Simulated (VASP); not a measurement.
# Which native defect does HfO2 form most easily?, part 6 of 13

Aim: formation energies of the vacancies and antisites of HfO2, in the two limits of its composition. The start is a cell from a database of measured crystal structures.

VASP 6.6.1, plane waves and PAW; the level of theory is named at each step.

So far. Step 6 (Relaxing the atoms): The run ended after 4 ionic steps, 0.022 eV below its first step, once the forces on the free atoms met EDIFFG = -0.03. Step 6 (Relaxing the atoms): Energy at zero smearing: -9.86164 eV.

## (7) The defect cell, 35 atoms, charge 0, defect Hf vacancy

This step: PBE; plane waves and PAW (Hf, O) (VASP 6.6.1).

System of this step: Hf11O24. The cell holds 35 atoms: 11 Hf and 24 O. Cell: a = 7.163 Å, b = 7.163 Å, c = 10.744 Å, α = 60.0°, β = 60.0°, γ = 60.0°. It derives from HfO2. Nearest the centre at fractional (0.000, 0.000, 0.000): O23 at 2.13 Å, O21 at 2.14 Å, O24 at 2.17 Å, O17 at 2.19 Å, O30 at 2.20 Å, O20 at 2.21 Å, O27 at 2.22 Å, O26 at 2.24 Å.

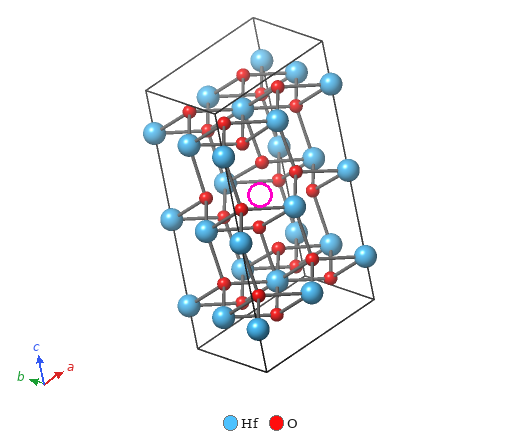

The cell of this step (hafnium blue, oxygen red). A ring marks the centre wherever it is empty. Some periodic images of atoms are drawn too.

Atoms within 3.3 Å of the defect's centre start slightly displaced, with symmetry off, so that a distortion can develop. The atoms relax at the host's fixed cell.

Input file INCAR:

```
SYSTEM = Hf11O24
PREC = Normal
ENCUT = 400
EDIFF = 1E-05
NELM = 120
ISMEAR = 0
SIGMA = 0.05
LREAL = Auto
ALGO = Fast
GGA = PE
LORBIT = 11
LWAVE = True
LCHARG = .TRUE.
KPAR = 4
NCORE = 2
IBRION = 2
NSW = 50
ISIF = 2
EDIFFG = -0.03
POTIM = 0.4
MAXMIX = 40
ISYM = 0
```

Input file POSCAR:

```
Hf11O24
1.0
    0.0000000000      5.0647615618      5.0647615618
    5.0647615618      0.0000000000      5.0647615618
    7.5971423427      7.5971423427      0.0000000000
Hf O
11 24
Direct
    0.0000000000      0.0000000000      0.3333333300
    0.0000000000      0.0000000000      0.6666666700
    0.0000000000      0.5000000000      0.0000000000
    0.0000000000      0.5000000000      0.3333333300
    0.0000000000      0.5000000000      0.6666666700
    0.5000000000      0.0000000000      0.0000000000
    0.5000000000      0.0000000000      0.3333333300
    0.5000000000      0.0000000000      0.6666666700
    0.5000000000      0.5000000000      0.0000000000
    0.5000000000      0.5000000000      0.3333333300
    0.5000000000      0.5000000000      0.6666666700
    0.3750000000      0.3750000000      0.2500000000
    0.3750000000      0.3750000000      0.5833333300
    0.3750000000      0.3750000000      0.9166666700
    0.3750000000      0.8750000000      0.2500000000
    0.3750000000      0.8750000000      0.5833333300
    0.3746175000      0.8774993600      0.9221148200
    0.8750000000      0.3750000000      0.2500000000
    0.8750000000      0.3750000000      0.5833333300
    0.8674719200      0.3786086300      0.9170094800
    0.8779794100      0.8823233500      0.2433943500
    0.8750000000      0.8750000000      0.5833333300
    0.8760965200      0.8776550100      0.9211495700
    0.1337049300      0.1203447400      0.0777355000
    0.1250000000      0.1250000000      0.4166666700
    0.1297207100      0.1258178500      0.7442405800
    0.1313434100      0.6197732400      0.0870115500
    0.1250000000      0.6250000000      0.4166666700
    0.1250000000      0.6250000000      0.7500000000
    0.6239336400      0.1360714200      0.0810644100
    0.6250000000      0.1250000000      0.4166666700
    0.6250000000      0.1250000000      0.7500000000
    0.6250000000      0.6250000000      0.0833333300
    0.6250000000      0.6250000000      0.4166666700
    0.6250000000      0.6250000000      0.7500000000
```

Input file KPOINTS:

```
Automatic mesh
0
Gamma
2 2 2
0 0 0
```

The projector-augmented-wave data sets are Hf and O (PBE family, release 64).

Started as:

```bash
$ mpirun -np 8 vasp_std
```

The program printed:

```text
[banner, memory and clock lines left out]
running    8 mpi-ranks, on    1 nodes
 distrk:  each k-point on    2 cores,    4 groups
 distr:  one band on    2 cores,    1 groups

 POSCAR found type information on POSCAR HfO
 POSCAR found :  2 types and      35 ions
 LDA part: xc-table for (Slater+PW92), standard interpolation
 POSCAR, INCAR and KPOINTS ok, starting setup
 FFT: planning ... GRIDC
 FFT: planning ... GRID_SOFT
 FFT: planning ... GRID
 WAVECAR not read
 entering main loop
       N       E                     dE             d eps       ncg     rms          rms(c)
DAV:   1     0.971546006184E+03    0.97155E+03   -0.86502E+04  1840   0.128E+03
DAV:   2    -0.313311307117E+03   -0.12849E+04   -0.12572E+04  2288   0.308E+02
DAV:   3    -0.394805183364E+03   -0.81494E+02   -0.80552E+02  2048   0.852E+01
DAV:   4    -0.396662463895E+03   -0.18573E+01   -0.18490E+01  2136   0.128E+01
DAV:   5    -0.396709801592E+03   -0.47338E-01   -0.47252E-01  2048   0.185E+00    0.768E+01
RMM:   6    -0.337701710385E+03    0.59008E+02   -0.25805E+02  1792   0.408E+01    0.441E+01
RMM:   7    -0.342750274625E+03   -0.50486E+01   -0.66411E+01  1830   0.170E+01    0.218E+01
RMM:   8    -0.340012536266E+03    0.27377E+01   -0.25882E+01  1794   0.127E+01    0.136E+01
RMM:   9    -0.339706748561E+03    0.30579E+00   -0.97712E+00  1812   0.780E+00    0.126E+01
RMM:  10    -0.337966409439E+03    0.17403E+01   -0.23437E+00  1792   0.426E+00    0.511E+00
RMM:  11    -0.337752130726E+03    0.21428E+00   -0.49765E-01  1841   0.193E+00    0.298E+00
RMM:  12    -0.337720474551E+03    0.31656E-01   -0.22474E-01  1997   0.104E+00    0.228E+00
RMM:  13    -0.337695452290E+03    0.25022E-01   -0.88534E-02  1832   0.734E-01    0.146E+00
RMM:  14    -0.337708171259E+03   -0.12719E-01   -0.92641E-02  1900   0.642E-01    0.184E+00
RMM:  15    -0.337696524295E+03    0.11647E-01   -0.35223E-02  1828   0.491E-01    0.116E+00
RMM:  16    -0.337687851844E+03    0.86725E-02   -0.10369E-02  1803   0.252E-01    0.393E-01
RMM:  17    -0.337688690138E+03   -0.83829E-03   -0.42557E-03  1960   0.147E-01    0.334E-01
RMM:  18    -0.337688311283E+03    0.37885E-03   -0.14258E-03  1817   0.906E-02    0.209E-01
RMM:  19    -0.337688297492E+03    0.13791E-04   -0.70986E-04  1830   0.642E-02    0.136E-01
RMM:  20    -0.337688286998E+03    0.10494E-04   -0.50840E-04  1863   0.545E-02    0.786E-02
RMM:  21    -0.337688287619E+03   -0.62042E-06   -0.24604E-04  1863   0.334E-02    0.520E-02
RMM:  22    -0.337688268769E+03    0.18850E-04   -0.45268E-05  1378   0.180E-02    0.176E-02
RMM:  23    -0.337688273942E+03   -0.51727E-05   -0.39374E-05  1302   0.143E-02
   1 F= -.33768827E+03 E0= -.33767398E+03  d E =-.337688E+03
 curvature:   0.00 expect dE= 0.000E+00 dE for cont linesearch  0.000E+00
 trial: gam= 0.00000 g(F)=  0.121E+01 g(S)=  0.000E+00 ort = 0.000E+00 (trialstep = 0.100E+01)
 search vector abs. value=  0.121E+01
 bond charge predicted
       N       E                     dE             d eps       ncg     rms          rms(c)
DAV:   1    -0.338198373514E+03   -0.51010E+00   -0.16658E+02  1832   0.425E+01    0.320E+00
RMM:   2    -0.338462414069E+03   -0.26404E+00   -0.34334E+00  1792   0.589E+00    0.149E+00
RMM:   3    -0.338468906231E+03   -0.64922E-02   -0.47730E-01  2013   0.182E+00    0.123E+00
RMM:   4    -0.338464208792E+03    0.46974E-02   -0.12433E-01  1798   0.969E-01    0.111E+00
RMM:   5    -0.338453881650E+03    0.10327E-01   -0.33954E-02  2041   0.413E-01    0.382E-01
RMM:   6    -0.338454035000E+03   -0.15335E-03   -0.98911E-03  1975   0.222E-01    0.197E-01
RMM:   7    -0.338454339091E+03   -0.30409E-03   -0.23845E-03  1950   0.117E-01    0.167E-01
RMM:   8    -0.338454142587E+03    0.19650E-03   -0.67408E-04  2008   0.560E-02    0.705E-02
RMM:   9    -0.338454144192E+03   -0.16050E-05   -0.14732E-04  1832   0.251E-02    0.473E-02
RMM:  10    -0.338454133965E+03    0.10226E-04   -0.43097E-05  1345   0.149E-02    0.246E-02
RMM:  11    -0.338454133252E+03    0.71311E-06   -0.15944E-05  1035   0.943E-03
   2 F= -.33845413E+03 E0= -.33844058E+03  d E =-.765859E+00
[... from here on, the cycles between the ionic steps are left out ...]
   3 F= -.33854584E+03 E0= -.33853326E+03  d E =-.857562E+00
   4 F= -.33856384E+03 E0= -.33855105E+03  d E =-.875568E+00
   5 F= -.33876684E+03 E0= -.33875673E+03  d E =-.202994E+00
   6 F= -.33881732E+03 E0= -.33880911E+03  d E =-.253479E+00
   7 F= -.33886000E+03 E0= -.33885118E+03  d E =-.426745E-01
   8 F= -.33886864E+03 E0= -.33885934E+03  d E =-.513181E-01
   9 F= -.33888026E+03 E0= -.33887061E+03  d E =-.116214E-01
  10 F= -.33888055E+03 E0= -.33887083E+03  d E =-.119069E-01
  11 F= -.33888319E+03 E0= -.33887356E+03  d E =-.264649E-02
  12 F= -.33888319E+03 E0= -.33887355E+03  d E =-.264748E-02
  13 F= -.33888373E+03 E0= -.33887418E+03  d E =-.540786E-03
  14 F= -.33888375E+03 E0= -.33887418E+03  d E =-.560177E-03
  15 F= -.33888398E+03 E0= -.33887445E+03  d E =-.221866E-03
  16 F= -.33888410E+03 E0= -.33887457E+03  d E =-.350993E-03
  17 F= -.33888436E+03 E0= -.33887482E+03  d E =-.252629E-03
  18 F= -.33888436E+03 E0= -.33887483E+03  d E =-.256059E-03
  19 F= -.33888456E+03 E0= -.33887502E+03  d E =-.195119E-03
  20 F= -.33888457E+03 E0= -.33887503E+03  d E =-.210789E-03
  21 F= -.33888468E+03 E0= -.33887512E+03  d E =-.109384E-03
  22 F= -.33888467E+03 E0= -.33887512E+03  d E =-.102078E-03
  23 F= -.33888467E+03 E0= -.33887512E+03  d E =-.101850E-03
 curvature:  -0.24 expect dE=-0.458E-04 dE for cont linesearch -0.526E-06
 trial: gam= 0.49559 g(F)=  0.194E-03 g(S)=  0.000E+00 ort =-0.361E-04 (trialstep = 0.974E+00)
 search vector abs. value=  0.302E-03
 bond charge predicted
       N       E                     dE             d eps       ncg     rms          rms(c)
DAV:   1    -0.338884704122E+03   -0.32338E-04   -0.42929E-02  1856   0.726E-01    0.472E-02
RMM:   2    -0.338884785989E+03   -0.81866E-04   -0.88313E-04  1794   0.968E-02    0.433E-02
RMM:   3    -0.338884790099E+03   -0.41100E-05   -0.14061E-04  1825   0.289E-02    0.287E-02
RMM:   4    -0.338884787673E+03    0.24260E-05   -0.13934E-05  1040   0.103E-02
  24 F= -.33888479E+03 E0= -.33887522E+03  d E =-.114115E-03
 trial-energy change:   -0.000114  1 .order   -0.000101   -0.000171   -0.000030
 step:   1.1808(harm=  1.1808)  dis= 0.00127  next Energy=  -338.884777 (dE=-0.104E-03)
 reached required accuracy - stopping structural energy minimisation
 writing wavefunctions
```

It took 11 min on 8 MPI ranks of Intel Xeon Platinum 8488C (Sapphire Rapids), shared host; peak memory 2.2 GiB.

From OUTCAR (step 7):

```text
   k-points           NKPTS =      8   k-points in BZ     NKDIM =      8   number of bands    NBANDS=    112

   NELECT =     188.0000    total number of electrons

 E-fermi :   3.4194

 k-point     1 :       0.0000    0.0000    0.0000
  band No.  band energies     occupation
    ...
     91       3.1975      2.00000
     92       3.2318      2.00000
     93       3.2714      1.99997
     94       3.3731      1.80981
     95       3.4028      1.36089
     96       3.8678      0.00000
     97       7.8301      0.00000
     98       7.9793      0.00000
     99       7.9812      0.00000
    100       8.1394      0.00000
    ...

  Total       -7.5131598     -7.5109148     -8.8247572     -0.0571618      0.3030834      0.3115321
  in kB      -30.8840993    -30.8748710    -36.2756397     -0.2349730      1.2458748      1.2806046
  external PRESSURE =     -32.6782033 kB  Pullay stress =       0.0000000 kB

 POSITION                                       TOTAL-FORCE (eV/Angst)
 -----------------------------------------------------------------------------------
      2.51685      2.51669      0.00138        -0.005143     -0.007917      0.009109
      5.08193      5.08136      0.00493        -0.001312     -0.005308     -0.002985
     10.13031      7.59779      2.53626         0.008277      0.003933      0.016820
      5.04634      2.49159      2.58966         0.000169     -0.001541      0.000482
      7.61638     10.17159      7.54757        -0.000892     -0.000320      0.001511
      7.59771     10.13041      2.53639         0.010414      0.004563      0.013001
      2.49214      5.04655      2.58946        -0.006573      0.000499      0.000700
     10.17225      7.61523      7.54839         0.003469      0.000560      0.000362
     10.12897     10.12930      5.06875         0.017307      0.005300      0.001213
      5.08429      5.08346      5.03952         0.001803     -0.004413     -0.003303
      7.57858      7.57796      5.10042        -0.013488      0.004195     -0.002905
      3.82857      3.83171      3.80886         0.004042      0.000605     -0.003556
      6.34596      6.34082      3.81153        -0.008610     -0.005760     -0.003137
      8.81976      8.82061      3.84598         0.002053      0.002655     -0.003269
      6.33905      3.83646      6.29759        -0.004528      0.002646     -0.002826
      8.83664      6.32867      6.33978         0.005749     -0.003080     -0.000603
     11.31336      8.95864      6.42237        -0.004770     -0.003034      0.000548
      3.83375      6.33527      6.29716         0.006705      0.000381     -0.002073
      6.33373      8.83984      6.33961        -0.004919      0.003070     -0.001537
      8.95907     11.31101      6.42336        -0.002695     -0.002470     -0.001166
      6.41391      6.41101      8.80011        -0.004032     -0.002987     -0.002006
      8.86688      8.87089      8.85991         0.004338      0.001585     -0.001993
     11.29811     11.29700      8.77661        -0.001635     -0.000354     -0.001540
      1.36774      1.36808      1.36470        -0.001158      0.002079     -0.001920
[...]
-----------------------------------------------------------------------------------
    total drift:                               -0.075850     -0.067771     -0.038051

  FREE ENERGIE OF THE ION-ELECTRON SYSTEM (eV)
  ---------------------------------------------------
  free  energy   TOTEN  =      -338.8847876726 eV

  energy  without entropy=     -338.8656580176  energy(sigma->0) =     -338.87522285

[... 4 parts as in an earlier step ...]

[... 10 further parts left out ...]
```

Relaxation path (22 of 24):

```tsv
step	energy less that of the first step (eV)	largest force (eV/Å)
1	0.0000	1.8438
2	-0.7659	0.9886
3	-0.8576	0.9467
4	-0.8756	0.7831
5	-1.0786	0.4805
6	-1.1290	0.2856
8	-1.1804	0.1854
9	-1.1920	0.0948
10	-1.1923	0.0942
11	-1.1949	0.0763
12	-1.1949	0.0744
13	-1.1955	0.0841
14	-1.1955	0.0807
15	-1.1957	0.0905
16	-1.1958	0.0672
17	-1.1961	0.1011
19	-1.1963	0.0650
20	-1.1963	0.0457
21	-1.1964	0.0462
22	-1.1964	0.0444
23	-1.1964	0.0469
24	-1.1965	0.0192
```

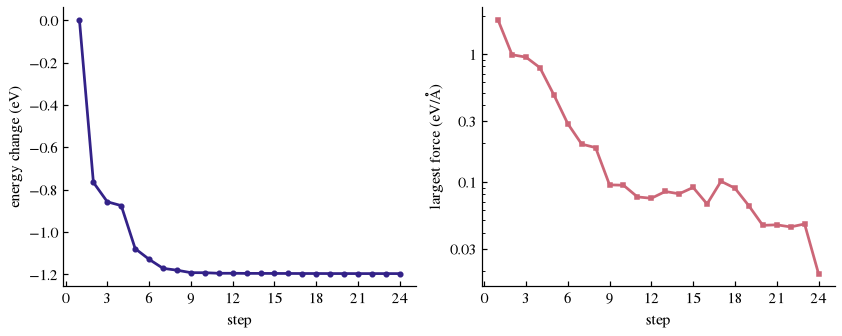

Energy and largest force along the relaxation.

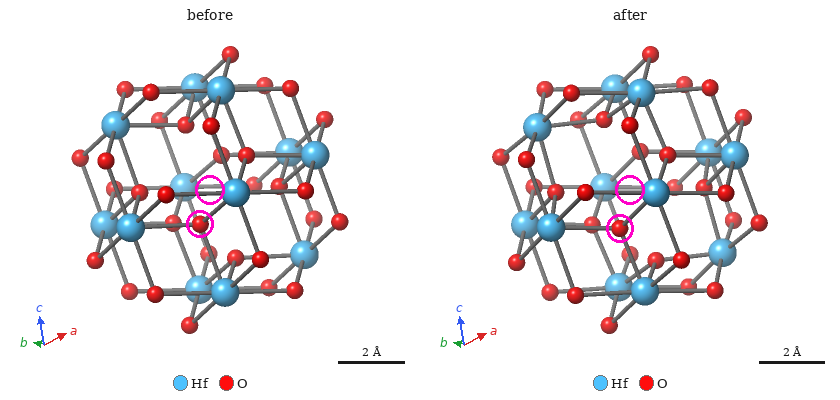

Before and after: the atoms that start within 5 Å of the centre. O23, which moves most, is ringed if it is among them. A ring with no atom in it marks the empty centre.

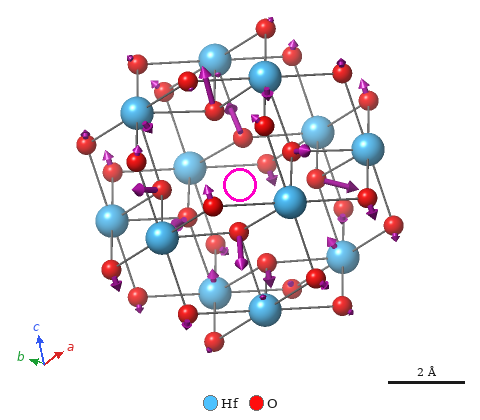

Displacements in the relaxation near the centre, exaggerated; the longest in the cell stands for 0.23 Å. A ring marks the centre wherever it is empty.

The atoms that moved most (Å):

```tsv
atom	dx	dy	dz	length
O23	-0.145	-0.138	-0.106	0.227
O24	0.168	0.100	0.078	0.210
O21	0.096	0.115	-0.115	0.189
O17	-0.136	0.056	0.081	0.168
O30	0.047	-0.071	-0.134	0.159
O20	0.075	-0.049	0.112	0.144
O27	-0.095	0.027	-0.090	0.134
O26	-0.041	-0.059	0.046	0.085
```

The relaxed structure:

```
Hf O
1.0
     0.00000    5.06476    5.06476
     5.06476    0.00000    5.06476
     7.59714    7.59714    0.00000
Hf O
11 24
Direct
  0.00012 0.00015 0.33119
  0.00043 0.00054 0.66856
  0.00037 0.50040 0.99984
  0.00345 0.50786 0.32567
  0.99736 0.49285 0.67396
  0.50043 0.00036 0.99983
  0.50781 0.00346 0.32573
  0.49275 0.99762 0.67388
  0.50043 0.50036 0.99969
  0.49743 0.49759 0.33751
  0.50346 0.50358 0.66184
  0.37633 0.37571 0.25348
  0.37577 0.37679 0.58412
  0.37976 0.37960 0.90787
  0.37465 0.86877 0.25522
  0.37828 0.87346 0.58085
  0.40156 0.86649 0.91150
  0.86862 0.37471 0.25482
  0.87326 0.37845 0.58140
  0.86631 0.40194 0.91131
  0.86847 0.86904 0.26489
  0.87506 0.87427 0.58429
  0.86633 0.86655 0.90945
  0.13476 0.13469 0.09024
  0.12627 0.12726 0.41514
  0.13250 0.13216 0.73465
  0.13449 0.59884 0.08847
  0.12732 0.62232 0.41847
  0.13199 0.62610 0.74510
  0.59902 0.13448 0.08831
  0.62229 0.12739 0.41904
  0.62595 0.13205 0.74470
  0.62146 0.62178 0.09153
  0.62541 0.62467 0.41534
  0.62496 0.62581 0.74586
```

Numbers from this step:

* electronic cycles: 149
* electrons: 188
* free energy (TOTEN): -338.8848 eV
* energy at zero smearing: -338.8752 eV
* Fermi energy: 3.419 eV

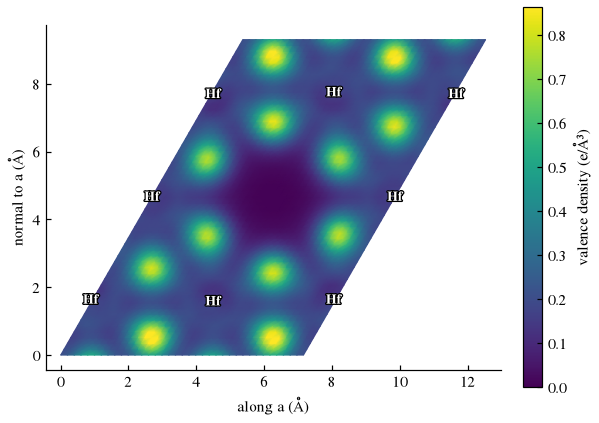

Valence density in the ac plane at fractional y = 0.000, through the centre, with atoms of Hf within 0.45 Å of it. It is the smooth field of the valence electrons, not physical close to the nuclei.

The run ended after 24 ionic steps, 1.197 eV below its first step, once the forces on the free atoms met EDIFFG = -0.03.

The 8 first neighbours (O) lie 2.19 Å from the site in the perfect crystal and 2.35 Å on average after the relaxation (+7.0 %).

Levels at the Fermi energy are partly filled: the carrier is shared among close levels or spread over a band.

(Part 6 of 13 ends here.)

[Lines on the potential files, build, host, timing and source positions are cut from VASP's logs without a mark.]

[Logs are printed without paths, hosts, clocks, repeated set-up lines and the standing remarks that a program may print on its own settings, such as how far it seeks lower states.]

[Hosts, paths, dates, database ids (printed as entryN), source tags and the programs' standing remarks are cut or masked in the printed files.]

[Runs that stopped without an error message from VASP are left out.]

[In band tables of VASP the shares of atoms and orbitals are scaled to a sum of 1 inside the atoms' spheres.]
